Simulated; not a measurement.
# A Hubbard U under G0W0: GaCuSe2 (I-42d), part 2 of 2

Wanted: the sensitivity of G0W0 for GaCuSe2 (I-42d) to the U on Ga d.

G0W0 on a series of starts, plane waves, PAW. Known limits of the many-body steps: not at the basis limit; mesh may overstate the screening; d shell near the gap, gap tends to lie low; no spin-orbit coupling; coarse k mesh.

So far. Step 2 (Start PBE): The gap on the mesh goes from 0.23 eV to 0.69 eV, a correction of +0.46 eV. Between the two edge states, bare exchange in place of the xc potential would open the gap by 8.64 eV, and correlation takes back 8.18 eV. Step 3 (Start PBE+U(Ga-d,2)): Against the run with 4×4×4 mesh, 726 empty bands, screening to 150 eV, PAW set soft_1 files on PBE, the gap moves by +0.003 eV.

In doubt: one-shot GW on d or f shells is unsure, so the values of those runs are not to be relied on.

## 4. Start PBE+U(Ga-d,8)

Level of this step: G0W0 on PBE+U, plane waves, PAW; PAW set soft_1.

Contents of input.yaml:

```yaml
crystal:
  lattice:
    - [-2.80955, 2.80955, 5.513]
    - [2.80955, -2.80955, 5.513]
    - [2.80955, 2.80955, -5.513]
  atoms:
    - { symbol: Ga, position: [0.5, 0.5, 0.0] }
    - { symbol: Ga, position: [0.25, 0.75, 0.5] }
    - { symbol: Cu, position: [0.0, 0.0, 0.0] }
    - { symbol: Cu, position: [0.75, 0.25, 0.5] }
    - { symbol: Se, position: [0.375, 0.37562, 0.50062] }
    - { symbol: Se, position: [0.62438, 0.125, 0.99938] }
    - { symbol: Se, position: [0.875, 0.87438, 0.49938] }
    - { symbol: Se, position: [0.12562, 0.625, 0.00062] }
kpoints:
  mp_grid: { grid: [4, 4, 4] }
hamiltonian:
  xc: pbe
  hubbard:
    projectors: ortho-atomic
    sites: [{ species: Ga, l: d, u_eff: 8.0 }]
  pseudopotentials: { kind: paw, paw: { folder: soft_1 } }
scf:
  occupations: { method: fixed }
gw:
  n_empty_bands: 726
  ecut_chi: 150.0
  qp_bands: [v2, c2]
  qp_kpoints: band_edges
  screening: { model: contour_deformation }
```

Launch:

```console
dft run input.yaml --threads 2 --pin off --max-ram 73728MiB --backend cuda --events-out ev --progress --plain --runs-dir out --devices 1 --max-vram 13GiB
```

Numbers of over 12 decimals in the logs are rounded to 6 here.

Output:

```text
GPUs: using 1 of 1 available (devices: 1).
[...]
GPU FFT provider: cuFFT
GPU libraries: cuBLAS 13.8.2, cuFFT 12.4.0, cuSOLVER 12.3.4
Crystal: 8 atoms, lattice volume = 174.069 Å³
Basis set: ecut = 420 eV, 3451 PW (Γ)
Bands: 77, of which v1, the nominal top of the filled ones, is band 64 counted from 1 (63 counted from 0)
Symmetry: 8 space group operations
[...]
k-points: 13 of 64 (time reversal used)
[...]
1    66     10.7685   -11.7213    -3.5799   -15.4024  0.7130    10.8707    10.8696  root
[...]
12    63      7.6304   -35.1940     6.2375   -28.6309  0.6335     7.2862     7.3049  root
    12    64      7.6304   -35.1940     6.2375   -28.6309  0.6335     7.2862     7.3049  root
    12    65     10.4185   -13.6216    -3.1732   -16.9149  0.7098    10.5402    10.5386  root
    12    66     10.4185   -13.6216    -3.1732   -16.9149  0.7098    10.5402    10.5386  root
[key lines of the parts left out:]
SCF converged after 11 iterations
Free energy (F): -42696.457162 eV
Fermi energy:    8.535545 eV
```

Run time: 1.8 min. Hardware: 1 × NVIDIA H100 80GB HBM3 (shared by 6 runs) with 2 threads of AMD EPYC 7R13 (Zen 3), shared host; peak memory 3.4 GiB.

This step gave:

* bands summed: 790
* RPA ε∞ on this mesh (eigenvalues): 42.99, 42.99, 123.3
* plane waves in the screening matrix: 727
* G0W0 gap on the mesh: 0.7045 eV
* k of the valence top: 0, 0, 0
* k of the conduction bottom: 0, 0, 0
* starting gap on the mesh: 0.2399 eV
* least direct G0W0 gap on the computed points: 0.7045 eV

Against the run with 4×4×4 mesh, 726 empty bands, screening to 150 eV, PAW set soft_1 files on PBE+U(Ga-d,2), the gap moves by +0.008 eV.

## 5. Start PBE+U(Ga-d,10)

input.yaml, as its differences from that of step 4:

```diff
@@ -20,3 +20,3 @@
     projectors: ortho-atomic
-    sites: [{ species: Ga, l: d, u_eff: 8.0 }]
+    sites: [{ species: Ga, l: d, u_eff: 10.0 }]
   pseudopotentials: { kind: paw, paw: { folder: soft_1 } }
```

Output:

```text
GPUs: using 1 of 1 available (devices: 1).
[...]
GPU FFT provider: cuFFT
GPU libraries: cuBLAS 13.8.2, cuFFT 12.4.0, cuSOLVER 12.3.4
Crystal: 8 atoms, lattice volume = 174.069 Å³
Basis set: ecut = 420 eV, 3451 PW (Γ)
Bands: 77, of which v1, the nominal top of the filled ones, is band 64 counted from 1 (63 counted from 0)
Symmetry: 8 space group operations
[...]
k-points: 13 of 64 (time reversal used)
[...]
1    66     10.7690   -11.7158    -3.5793   -15.3972  0.7130    10.8722    10.8710  root
[...]
12    63      7.6305   -35.1958     6.2380   -28.6322  0.6336     7.2861     7.3048  root
    12    64      7.6305   -35.1958     6.2380   -28.6322  0.6336     7.2861     7.3048  root
    12    65     10.4189   -13.6143    -3.1732   -16.9089  0.7097    10.5420    10.5403  root
    12    66     10.4189   -13.6143    -3.1732   -16.9089  0.7097    10.5420    10.5403  root
[key lines of the parts left out:]
SCF converged after 12 iterations
Free energy (F): -42696.448936 eV
Fermi energy:    8.534704 eV
```

The job ended after 68 s (1 × NVIDIA H100 80GB HBM3 (shared by 6 runs) with 2 threads; peak memory 3.4 GiB).

Numbers from this step:

| Item | Value |
| --- | --- |
| bands summed | 790 |
| RPA ε∞ on this mesh (eigenvalues) | 42.51, 42.51, 121.1 |
| plane waves in the screening matrix | 727 |
| G0W0 gap on the mesh | 0.7068 eV |
| k of the valence top | 0, 0, 0 |
| k of the conduction bottom | 0, 0, 0 |
| starting gap on the mesh | 0.2414 eV |
| least direct G0W0 gap on the computed points | 0.7068 eV |

Against the run with 4×4×4 mesh, 726 empty bands, screening to 150 eV, PAW set soft_1 files on PBE+U(Ga-d,8), the gap moves by +0.002 eV.

## 6. The series

All with 4×4×4 mesh, 726 empty bands, screening to 150 eV, PAW set soft_1 files. Times are wall times on 1 × NVIDIA H100 80GB HBM3 (shared by 6 runs) with 2 threads of AMD EPYC 7R13 (Zen 3), shared host, good to a factor of about two.

```csv
U on Ga d (eV),starting gap (eV),G0W0 gap (eV),shift (eV),mean RPA ε∞,time
0,0.23,0.69,+0.46,75.82,2.2 min
2,0.23,0.70,+0.46,73.98,3 min
8,0.24,0.70,+0.46,69.76,1.8 min
10,0.24,0.71,+0.47,68.72,68 s
```

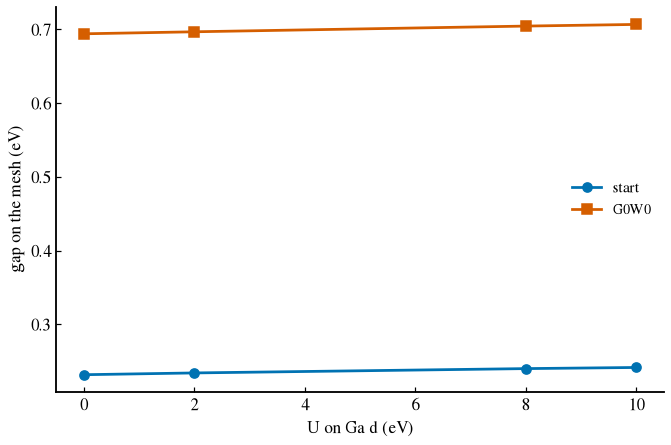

Starting and G0W0 gaps against the U on Ga d.

## 7. Outcome

- PBE: start 0.23 eV, G0W0 0.69 eV
- PBE+U(Ga-d,2): start 0.23 eV, G0W0 0.70 eV
- PBE+U(Ga-d,8): start 0.24 eV, G0W0 0.70 eV
- PBE+U(Ga-d,10): start 0.24 eV, G0W0 0.71 eV
- known limits: not at the basis limit; mesh may overstate the screening; d shell near the gap, gap tends to lie low; no spin-orbit coupling; coarse k mesh

What this shows: From 0 to 10 eV the starting gap changes by +0.01 eV and the G0W0 gap by +0.01 eV, while the mean ε∞ goes from 75.82 to 68.72. The correction stays positive over the whole series, so no start here reproduces itself. Against experiment, by G0W0@PBE: the gap of 0.69 eV lies −1.01 eV from the measured 1.7 eV (transport, 2018); the gap of 0.69 eV lies −1.03 eV from the measured 1.72 eV (transport, 2018). The fundamental gap at the top of the series is 0.71 eV. These are gaps on a coarse mesh. The calculation has static nuclei and no excitons; a measured gap holds zero-point and thermal motion, which mostly lowers it. Bands and cutoff are finite, so the gap is not at the basis limit. The miss can reach some tenths of an eV and take either sign; the mesh is an error of its own. The 4×4×4 mesh is coarse for this cell (its supercell is 27 Å along the shortest edge). The RPA ε∞ on it, from the PBE start, is 45.69 and 136.09; such meshes misread the long-range screening, most where the gap is narrow. The RPA ε∞ on this mesh reaches over 25; with a narrow direct gap a coarse mesh can overstate it, and the correction is then too small. A d shell, filled or nearly so, lies near the gap. One-shot GW converges very slowly in bands there, not always from below, and on a semilocal start the gap tends to come out low; starts rich in exact exchange can overshoot instead. The many-body steps are scalar-relativistic: spin-orbit coupling is not in them.

[Paths, hosts, dates, memory and timing lines, banners, echoed tables and standing remarks are left out of the program output.]

[Logs are printed without paths, hosts, clocks, repeated set-up lines and the standing remarks that a program may print on its own settings, such as how far it seeks lower states.]

[Runs of the session that timed out or met a known fault of the program may be left out.]

[Cells called generated may have been cut or substituted from an entry of the Crystallography Open Database or the Materials Project.]

[Hosts, paths, dates, database ids (printed as entryN), source tags and the programs' standing remarks are cut or masked in the printed files.]
